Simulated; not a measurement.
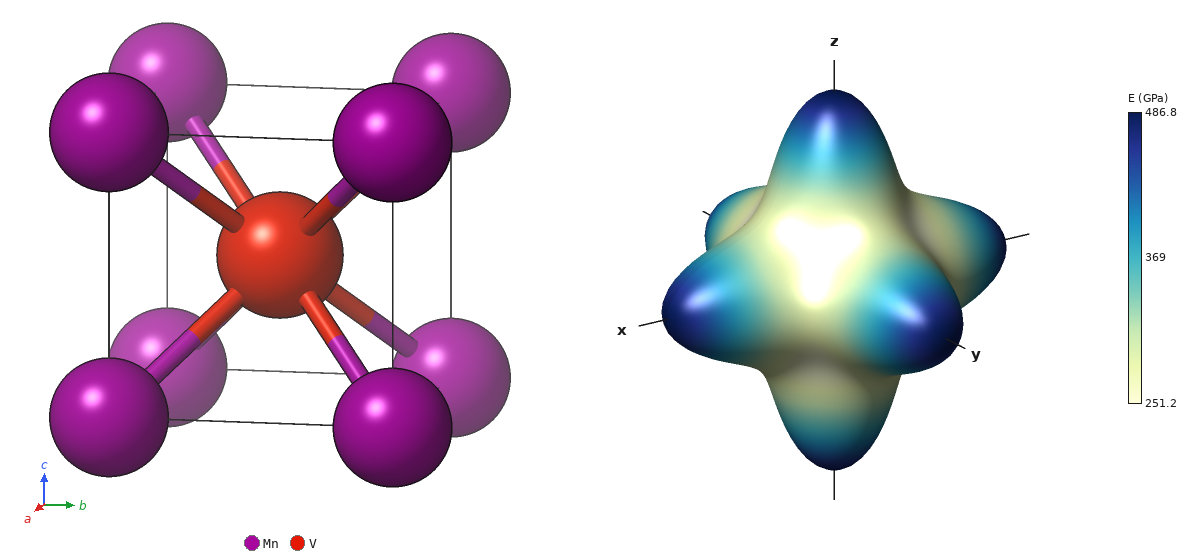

Calculation: elastic stress-strain coefficients at zero temperature from small strains of the given cell, Voigt order xx yy zz yz xz xy, Cartesian axes of the cell vectors; plane waves with PAW datasets, Γ-centred k mesh. Level: LDA, no spin polarisation.

| setting | value |
| --- | --- |
| wave cutoff | 420 eV |
| k mesh | 16×16×16 |
| occupations | Fermi–Dirac |
| smearing width | 0.15 eV |
| ions | relaxed |
| strain amplitude | 0.005 |

Starting cell:
```
CELL_PARAMETERS angstrom
2.80446 0.00000 0.00000
0.00000 2.80446 0.00000
0.00000 0.00000 2.80446
ATOMIC_POSITIONS crystal
Mn 0.00000 0.00000 0.00000
V 0.50000 0.50000 0.50000
```

Figure. Young's modulus as a surface whose radius and colour give its value in each direction for MnV, space group Pm-3m (No. 221). The cell is drawn beside the plot.

Over all directions E runs from 251 to 487 GPa, a ratio of 1.94. E is 487 GPa along x, y and z alike, and 251 GPa along the body diagonal x + y + z. The Hill averages are K = 288 GPa and G = 127 GPa, Poisson's ratio 0.31; K/G = 2.27, above Pugh's empirical 1.75, a sign of ductile behaviour in a metal.

Note: metal sensitive to the k mesh; no spin polarisation, a magnetic state may lie lower.

Input file:
```
crystal:
  lattice:
    - [2.8044622534, 0.0, 0.0]
    - [0.0, 2.8044622534, 0.0]
    - [0.0, 0.0, 2.8044622534]
  atoms:
    - { symbol: Mn, position: [0.0, 0.0, 0.0] }
    - { symbol: V, position: [0.5, 0.5, 0.5] }
basis:
  ecutwfc: 420
kpoints:
  mp_grid: { grid: [16, 16, 16] }
hamiltonian:
  xc: lda
scf:
  occupations: { method: fermi_dirac, width: 0.15 }
output:
  forces: true
  stress: true
  eigenvalues: true
elastic:
  mode: relaxed_ion
  amplitude: 0.005
```

Launched with:
```bash
dft run input.yaml --threads 1 --pin off --max-ram 3072MiB --backend cpu --events-out ev --progress --plain --runs-dir out
```

Cost: the LDA elastic-constant run behind this (2 atoms in its input) took 86 s of wall time on one thread of Arm Neoverse V2, with a peak memory of 0.55 GiB. The host was shared, so the time is rough. The program was a development build.
